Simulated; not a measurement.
Run report: Zr9CoO20 (charge +1), geometry relaxation (part 1 of 3)

System: Zr9CoO20 (defect cell, 30 atoms in the cell, total charge +1).
Method: DFT PBE, scalar-relativistic, plane waves, PAW, spin-polarised.

The structure derives from a Materials Project entry. It belongs to a series of runs on one base structure; here: Co on a Zr site (a), charge +1, atoms relaxed at the host's cell, started again with a moment of 4 μB. Figures and captions count atoms from 1; the log counts them from 0 in places.

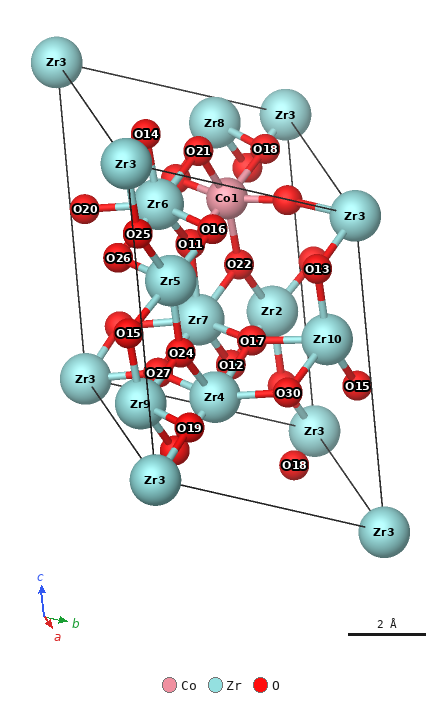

Figure 1. The structure as given in the input (ball-and-stick view of the cell of the calculation, seen slightly off an axis; atoms are numbered from 1 in the order of the input).

**Input**
```yaml
crystal:
  lattice:
    - [-2.0155992981, -6.0467978943, -5.3802048056]
    - [6.0467978943, -2.0155992981, 5.3802048056]
    - [-6.0467978943, 2.0155992981, 5.3802048056]
  atoms:
    - { symbol: Co, position: [0.4008926069, 0.5953686823, 0.7942957016], spin: 4.0 }
    - { symbol: Zr, position: [0.2040940833, 0.804302578, 0.4085393424] }
    - { symbol: Zr, position: [0.0060776734, -0.0032465048, -0.0010392999] }
    - { symbol: Zr, position: [0.5950611246, 0.4077545366, 0.1975211666] }
    - { symbol: Zr, position: [0.804555145, 0.2015141796, 0.59859091] }
    - { symbol: Zr, position: [0.5028859323, 0.2575165391, 0.7530352805] }
    - { symbol: Zr, position: [0.2913131785, 0.448997404, 0.3520990236] }
    - { symbol: Zr, position: [0.1101263168, 0.6503010247, 0.9498747572] }
    - { symbol: Zr, position: [0.6884118712, 0.0481657674, 0.1474637663] }
    - { symbol: Zr, position: [0.8984465024, 0.8495100121, 0.5496099162] }
    - { symbol: O, position: [0.3903832814, 0.4149056142, 0.6168679609] }
    - { symbol: O, position: [0.2015101037, 0.5975173675, 0.2054007427] }
    - { symbol: O, position: [0.0131997875, 0.8028245021, 0.8014719341] }
    - { symbol: O, position: [0.5952946757, 0.2058772133, 0.9955937912] }
    - { symbol: O, position: [0.7914454587, 0.9939194668, 0.3933977169] }
    - { symbol: O, position: [0.8108063079, 0.4070605969, 0.7969967873] }
    - { symbol: O, position: [0.5938476593, 0.5962385562, 0.4069845521] }
    - { symbol: O, position: [0.4038732192, 0.7845790093, -0.0170014311] }
    - { symbol: O, position: [-0.0208783988, 0.1772877387, 0.1861933786] }
    - { symbol: O, position: [0.201490754, 0.0089323358, 0.5997361322] }
    - { symbol: O, position: [0.4923942892, 0.4614461195, 0.9512728429] }
    - { symbol: O, position: [0.2939757971, 0.6501992526, 0.5604143018] }
    - { symbol: O, position: [0.1033262305, 0.8469790389, 0.1497198322] }
    - { symbol: O, position: [0.6928201863, 0.2459287439, 0.3425532973] }
    - { symbol: O, position: [0.8962408087, 0.0481172621, 0.7506420082] }
    - { symbol: O, position: [0.5038072519, 0.0567990887, 0.5507321514] }
    - { symbol: O, position: [0.2942132847, 0.2449057219, 0.1516585436] }
    - { symbol: O, position: [0.1226266281, 0.4492191657, 0.7426435407] }
    - { symbol: O, position: [0.6596985487, 0.7940209248, 0.9044064239] }
    - { symbol: O, position: [0.8968870018, 0.6523115671, 0.3488945979] }
  host:
    lattice:
      - [-2.0155992981, 2.0155992981, 5.3802048056]
      - [2.0155992981, -2.0155992981, 5.3802048056]
      - [2.0155992981, 2.0155992981, -5.3802048056]
    atoms:
      - { symbol: Zr, position: [0.0, 0.0, 0.0] }
      - { symbol: Zr, position: [0.75, 0.25, 0.5] }
      - { symbol: O, position: [0.7988187034, 0.7988187034, 0.0] }
      - { symbol: O, position: [0.2011812966, 0.2011812966, 0.0] }
      - { symbol: O, position: [0.9511812966, 0.4511812966, 0.5] }
      - { symbol: O, position: [0.5488187034, 0.0488187034, 0.5] }
total_charge: 1
basis:
  ecutwfc: 420
  xc_grid: 2
kpoints:
  mp_grid: { grid: [2, 2, 2], shift: [0.5, 0.5, 0.5] }
hamiltonian:
  xc: pbe
scf:
  occupations: { method: gaussian, width: 0.01 }
output:
  forces: true
  stress: false
  eigenvalues: true
  populations: true
  charged_corrections:
    defect_position: [0.4, 0.6, 0.8]
    epsilon: [[18.1445, 0.0, 0.0], [0.0, 18.1445, 0.0], [0.0, 0.0, 14.8042]]
  write_density: true
  write_potential: true
  elf: true
  volumetric_format: npy
magnetization:
  spin_polarized: true
relax:
  adjacent_minimum: "off"
  f_tol: 0.025
  max_steps: 45
```

Hardware: 4 threads of Intel Xeon (Granite Rapids), 64 GiB of memory available, shared host.

Command:
```bash
dft run input.yaml --threads 4 --pin off --max-ram 10240MiB --backend cpu --events-out ev --progress --plain --runs-dir out
```

**What the program printed**
```
Warning: where an SCF of this run starts from atoms to list the orders of its open shells, Co (site 0, from 0) starts with 3.00 μB on its 3d shell, in the place of the 4.00 μB that the deck gives it: its open shells can hold no more by Hund's first rule. To start from spheres of the given moment, type scf.initial_density.shell_occupations: []
Engine: dft, x86_64-unknown-linux-gnu
Pseudopotentials: kind: paw
Pseudopotential: Co, paw, valence charge 17, recommended cutoff 420 eV (normal), Co.paw
Pseudopotential: Zr, paw, valence charge 12, recommended cutoff 420 eV (normal), Zr.paw
Pseudopotential: O, paw, valence charge 6, recommended cutoff 420 eV (normal), O.paw
Functional definition: PBE
  parameter kappa = 0.804
  parameter beta = 0.06672455060314922
  exchange = pbe_x(kappa = kappa, mu = beta*pi^2/3)
  correlation = pbe_c(beta = beta)
Crystal: 30 atoms, lattice volume = 437.157 Å³
Basis set: ecut = 420 eV, 8469 PW (Γ), exchange–correlation on 120×120×120 points (8 copies of the dense FFT grid, shifted against one another)
Bands: 154, of which v1, the nominal top of the filled ones, is band 122 counted from 1 (121 counted from 0)
Symmetry: 1 space group operations
Space group: P1 (ITA 1), of the structure as read, at distance tolerance 7.6e-5 Å
Magnetic group: BNS 1.1 (UNI 1), of the structure as read, at distance tolerance 7.6e-5 Å
k-points: 4 of 8 (time reversal used)
Non-local potential: Co, projectors of the file, l = 0: 3, l = 1: 2, l = 2: 3, l = 3: 1
Non-local potential: Zr, projectors of the file, l = 0: 3, l = 1: 2, l = 2: 2, l = 3: 2
Non-local potential: O, projectors of the file, l = 0: 2, l = 1: 2, l = 2: 1
PAW form: soft (Blöchl's): semilocal exchange-correlation on the pseudo side does not see the compensation charge
PAW one-centre angular grid: Co, 590 points (default); XC on 64 Gauss nodes
PAW one-centre angular grid: Zr, 590 points (default); XC on 64 Gauss nodes
PAW one-centre angular grid: O, 110 points (default); XC on 64 Gauss nodes
Initial density: superposition of atomic densities (chi_scale 0.1, normalization cell, long waves kept (reshape's long-wave potential 0.12 eV rms))
Starting moments: Σ|m| = 4 μB on 1 of 30 sites
Initial wavefunctions: pseudopotential atomic-orbital guess
Functional: x = pbe(κ = 0.804, μ = 0.2195149727645171), c = pbe(β = 0.06672455060314922)
SCF iter   1: F=—  HF=-54184.020526 eV  |F-HF|=—  |Δ(HF+E_count)|=         —  Δρ=3.47e-2 (↑3.25e-2 ↓3.47e-2)  dr2=2.55e1  dr2_m=3.65e-1  M=3.554 μB ∫|m|=3.641 μB  β_m=0.30  ethr=3.10e-3  ⟨swp⟩=4.5  Hψ=3852  notcnv=0  defer=73
Mixer restart at iter 1: flushing history
preconditioner: auto → Kerker (q_TF=auto, 2.476 Å⁻¹)  [metal: Δε(μ)=0.010 eV  Ē_g=10.501 eV  σ=0.010 eV  W_gap=0.48  n_scr=104 (ndim 8)  ℏωp=22.7 eV  f_vac=0.004  D(μ)=59.27/eV (n_scr^D=880)]
spin=Collinear: Kerker preconditioning applied to the charge; magnetization (m = ρ↑ − ρ↓) channel mixes plain (no charge-response kernel on spin).
SCF iter   2: F=—  HF=-54181.650516 eV  |F-HF|=—  |Δ(HF+E_count)|=    2.37e0  Δρ=2.31e-2 (↑2.31e-2 ↓2.16e-2)  dr2=1.13e1  dr2_m=1.77e-1  M=3.631 μB ∫|m|=3.725 μB  β_m=0.45  ethr=3.10e-3  ⟨swp⟩=2.8  Hψ=1997  notcnv=0  defer=208
SCF iter   3: F=—  HF=-54180.272224 eV  |F-HF|=—  |Δ(HF+E_count)|=    1.38e0  Δρ=2.16e-2 (↑1.54e-2 ↓2.16e-2)  dr2=7.57e0  dr2_m=3.08e-1  M=3.998 μB ∫|m|=4.072 μB  β_m=0.49  ethr=3.10e-3  ⟨swp⟩=2.5  Hψ=1890  notcnv=0  defer=208
SCF iter   4: F=—  HF=-54179.354362 eV  |F-HF|=—  |Δ(HF+E_count)|=   9.18e-1  Δρ=8.40e-3 (↑6.65e-3 ↓8.40e-3)  dr2=1.32e0  dr2_m=1.03e-1  M=3.561 μB ∫|m|=3.697 μB  β_m=0.54  ethr=3.10e-3  ⟨swp⟩=2.0  Hψ=1630  notcnv=0  defer=208
SCF iter   5: F=—  HF=-54179.258416 eV  |F-HF|=—  |Δ(HF+E_count)|=   9.59e-2  Δρ=1.33e-2 (↑1.06e-2 ↓1.33e-2)  dr2=4.63e-1  dr2_m=4.81e-1  M=2.895 μB ∫|m|=3.145 μB  β_m=0.77  ethr=5.42e-4  ⟨swp⟩=3.4  Hψ=2356  notcnv=0  defer=207
SCF iter   6: F=—  HF=-54179.419384 eV  |F-HF|=—  |Δ(HF+E_count)|=         —  Δρ=1.88e-2 (↑1.54e-2 ↓1.88e-2)  dr2=3.81e-1  dr2_m=1.04e0  M=2.031 μB ∫|m|=2.696 μB  β_m=0.77  ethr=1.90e-4  ⟨swp⟩=2.5  Hψ=1631  notcnv=0  defer=207
Mixer restart at iter 6: flushing history
SCF iter   7: F=—  HF=-54179.912353 eV  |F-HF|=—  |Δ(HF+E_count)|=         —  Δρ=1.46e-2 (↑1.31e-2 ↓1.46e-2)  dr2=3.16e-1  dr2_m=7.14e-1  M=2.000 μB ∫|m|=2.360 μB  β_m=0.77  ethr=1.56e-4  ⟨swp⟩=2.4  Hψ=2196  notcnv=0  defer=207
Mixer restart at iter 7: flushing history
SCF iter   8: F=—  HF=-54179.922384 eV  |F-HF|=—  |Δ(HF+E_count)|=   1.00e-2  Δρ=7.10e-3 (↑5.16e-3 ↓7.10e-3)  dr2=4.82e-1  dr2_m=5.93e-2  M=2.000 μB ∫|m|=2.321 μB  β_m=0.82  ethr=1.30e-4  ⟨swp⟩=3.0  Hψ=1957  notcnv=0  defer=207
SCF iter   9: F=—  HF=-54180.039149 eV  |F-HF|=—  |Δ(HF+E_count)|=   1.17e-1  Δρ=1.31e-2 (↑6.00e-3 ↓1.31e-2)  dr2=1.52e0  dr2_m=1.28e-1  M=2.000 μB ∫|m|=2.285 μB  β_m=0.63  ethr=1.30e-4  ⟨swp⟩=3.0  Hψ=2149  notcnv=0  defer=212  recentre
SCF iter  10: F=—  HF=-54179.892542 eV  |F-HF|=—  |Δ(HF+E_count)|=   1.47e-1  Δρ=1.85e-3 (↑8.41e-4 ↓1.85e-3)  dr2=2.92e-2  dr2_m=1.86e-3  M=2.000 μB ∫|m|=2.289 μB  β_m=0.77  ethr=1.30e-4  ⟨swp⟩=3.0  Hψ=1952  notcnv=0  defer=212
preconditioner: auto → Resta (q_TF=auto, 2.476 Å⁻¹)  ε∞=3.8  [insulator: Δε(μ)=0.475 eV  Ē_g=15.546 eV  σ=0.010 eV  W_gap=1.00  n_scr=104 (ndim 8)  ℏωp=26.2 eV  f_vac=0.132  D(μ)=0.00/eV (n_scr^D=0)  ε∞_Penn≈3.8]
spin=Collinear: Resta preconditioning applied to the charge; magnetization (m = ρ↑ − ρ↓) channel mixes plain (no charge-response kernel on spin).
SCF iter  11: F=—  HF=-54179.900069 eV  |F-HF|=—  |Δ(HF+E_count)|=         —  Δρ=1.01e-3 (↑1.01e-3 ↓9.82e-4)  dr2=1.48e-2  dr2_m=7.58e-5  M=2.000 μB ∫|m|=2.289 μB  β_m=0.77  ethr=1.19e-5  ⟨swp⟩=3.0  Hψ=2276  notcnv=0  defer=212
Mixer restart at iter 11: flushing history
SCF iter  12: F=—  HF=-54179.904664 eV  |F-HF|=—  |Δ(HF+E_count)|=   4.59e-3  Δρ=2.27e-3 (↑1.58e-3 ↓2.27e-3)  dr2=4.30e-2  dr2_m=7.36e-4  M=2.000 μB ∫|m|=2.288 μB  β_m=0.77  ethr=6.06e-6  ⟨swp⟩=3.0  Hψ=2463  notcnv=0  defer=217
SCF iter  13: F=—  HF=-54179.902267 eV  |F-HF|=—  |Δ(HF+E_count)|=   2.40e-3  Δρ=3.02e-4 (↑3.02e-4 ↓2.40e-4)  dr2=1.41e-3  dr2_m=5.65e-5  M=2.000 μB ∫|m|=2.289 μB  β_m=0.88  ethr=6.06e-6  ⟨swp⟩=3.0  Hψ=2271  notcnv=0  defer=217
SCF iter  14: F=—  HF=-54179.903844 eV  |F-HF|=—  |Δ(HF+E_count)|=   1.58e-3  Δρ=3.54e-4 (↑3.54e-4 ↓3.26e-4)  dr2=1.76e-3  dr2_m=3.31e-6  M=2.000 μB ∫|m|=2.288 μB  β_m=0.88  ethr=5.76e-7  ⟨swp⟩=2.0  Hψ=1927  notcnv=0  defer=217
SCF iter  15: F=—  HF=-54179.903750 eV  |F-HF|=—  |Δ(HF+E_count)|=   9.38e-5  Δρ=1.43e-4 (↑1.02e-4 ↓1.43e-4)  dr2=1.96e-4  dr2_m=7.35e-6  M=2.000 μB ∫|m|=2.289 μB  β_m=0.75  ethr=5.76e-7  ⟨swp⟩=2.0  Hψ=1912  notcnv=0  defer=217
SCF iter  16: F=—  HF=-54179.903744 eV  |F-HF|=—  |Δ(HF+E_count)|=   6.38e-6  Δρ=7.49e-5 (↑3.59e-5 ↓7.49e-5)  dr2=4.08e-5  dr2_m=2.48e-6  M=2.000 μB ∫|m|=2.289 μB  β_m=0.80  ethr=8.01e-8  ⟨swp⟩=2.0  Hψ=1840  notcnv=0  defer=217
SCF iter  17: F=—  HF=-54179.903748 eV  |F-HF|=—  |Δ(HF+E_count)|=   4.07e-6  Δρ=1.91e-5 (↑1.67e-5 ↓1.91e-5)  dr2=4.82e-6  dr2_m=1.03e-7  M=2.000 μB ∫|m|=2.289 μB  β_m=0.74  ethr=1.67e-8  ⟨swp⟩=2.0  Hψ=2208  notcnv=0  defer=217
SCF iter  18: F=-54179.903738 eV  HF=-54179.903749 eV  |F-HF|=1.05e-5  |Δ(HF+E_count)|=   1.29e-6  Δρ=4.03e-5 (↑1.49e-5 ↓4.03e-5)  dr2=1.21e-5  dr2_m=7.88e-7  M=2.000 μB ∫|m|=2.288 μB  ethr=1.97e-9  ⟨swp⟩=16.0  Hψ=10234  notcnv=0
SCF 1 converged in 18 iterations: F = -54179.903738 eV  dr2 = 1.21e-5
  greatest PAW one-centre occupation: 1.001 electrons in one spin orbital (limit 2), on the Co atom at site 0 (counted from 0), in its partial waves of l = 0
relax step   1: F+E_penalty+E_count = -54179.90373839 eV  Δ(F+E_penalty+E_count) = +0.000e0 eV  max|allowed force component| = 6.717e-3 eV/Å  Δτ_max = 0.0000 Å  (18 SCF iters, dr2 threshold 1.56e-5 eV, accepted)
Initial density: handed on by an earlier stage of this run
Starting moments: Σ|m| = 4 μB on 1 of 30 sites; this step starts from the density that it was given
Initial wavefunctions: those handed on with the density
iter 1 solved again at ethr=4.78e-10 eV; its pass at ethr=3.10e-3 eV (dr2=1.17e-6 eV) is discarded
SCF iter   1: F=—  HF=-54179.903748 eV  |F-HF|=—  |Δ(HF+E_count)|=         —  Δρ=9.53e-6 (↑8.63e-6 ↓9.53e-6)  dr2=1.16e-6  dr2_m=7.36e-9  M=2.000 μB ∫|m|=2.288 μB  β_m=0.65  ethr=4.78e-10  ⟨swp⟩=1.0  Hψ=2912  notcnv=0
preconditioner: auto → Resta (q_TF=auto, 2.476 Å⁻¹)  ε∞=3.8  [insulator: Δε(μ)=0.476 eV  Ē_g=15.536 eV  σ=0.010 eV  W_gap=1.00  n_scr=104 (ndim 8)  ℏωp=26.2 eV  f_vac=0.142  D(μ)=0.00/eV (n_scr^D=0)  ε∞_Penn≈3.8]
spin=Collinear: Resta preconditioning applied to the charge; magnetization (m = ρ↑ − ρ↓) channel mixes plain (no charge-response kernel on spin).
SCF iter   2: F=—  HF=-54179.903748 eV  |F-HF|=—  |Δ(HF+E_count)|=   2.17e-7  Δρ=7.13e-6 (↑6.63e-6 ↓7.13e-6)  dr2=8.03e-7  dr2_m=6.53e-9  M=2.000 μB ∫|m|=2.289 μB  β_m=0.36  ethr=4.77e-10  ⟨swp⟩=2.0  Hψ=2208  notcnv=0
SCF iter   3: F=—  HF=-54179.903748 eV  |F-HF|=—  |Δ(HF+E_count)|=   1.54e-7  Δρ=2.26e-6 (↑9.41e-7 ↓2.26e-6)  dr2=4.35e-8  dr2_m=3.99e-9  M=2.000 μB ∫|m|=2.289 μB  β_m=0.50  ethr=3.29e-10  ⟨swp⟩=2.0  Hψ=1884  notcnv=0
SCF iter   4: F=—  HF=-54179.903748 eV  |F-HF|=—  |Δ(HF+E_count)|=   5.28e-8  Δρ=1.62e-6 (↑9.75e-7 ↓1.62e-6)  dr2=2.22e-8  dr2_m=2.98e-9  M=2.000 μB ∫|m|=2.289 μB  β_m=0.55  ethr=1.78e-11  ⟨swp⟩=2.0  Hψ=2208  notcnv=0
SCF iter   5: F=-54179.903748 eV  HF=-54179.903748 eV  |F-HF|=6.36e-9  |Δ(HF+E_count)|=   1.68e-8  Δρ=1.07e-6 (↑4.71e-7 ↓1.07e-6)  dr2=8.20e-9  dr2_m=1.26e-9  M=2.000 μB ∫|m|=2.289 μB  ethr=9.09e-12  ⟨swp⟩=5.6  Hψ=6728  notcnv=0
SCF 2 converged in 5 iterations: F = -54179.903748 eV  dr2 = 8.20e-9
relax step   2: F+E_penalty+E_count = -54179.90374823 eV  Δ(F+E_penalty+E_count) = -9.839e-6 eV  max|allowed force component| = 6.669e-3 eV/Å  Δτ_max = 0.0000 Å  (5 SCF iters, accepted)
```

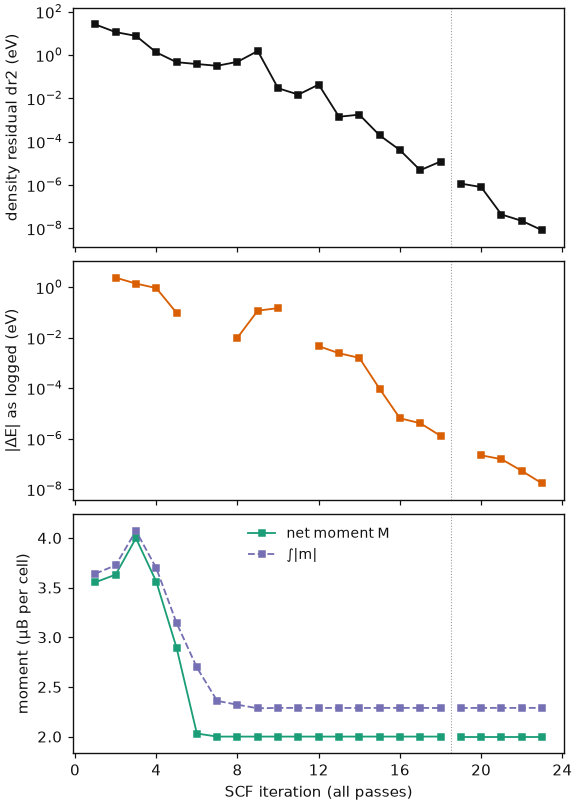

Figure 2. Convergence of the self-consistent field: density residual dr2, size of the energy change and magnetic moment against the SCF iteration. The dotted lines part the SCF passes of the relaxation: geometry steps, rejected trials and re-solves on a re-selected basis. The passes take 18 and 5 iterations. The net moment goes from 3.6 to 2.0 μB per cell.

Cost: the PBE relaxation behind this (30 atoms in its input) took 31 s on 4 threads of Intel Xeon 6975P-C (Granite Rapids). The machine was shared, so the time is rough. The program was a development build.
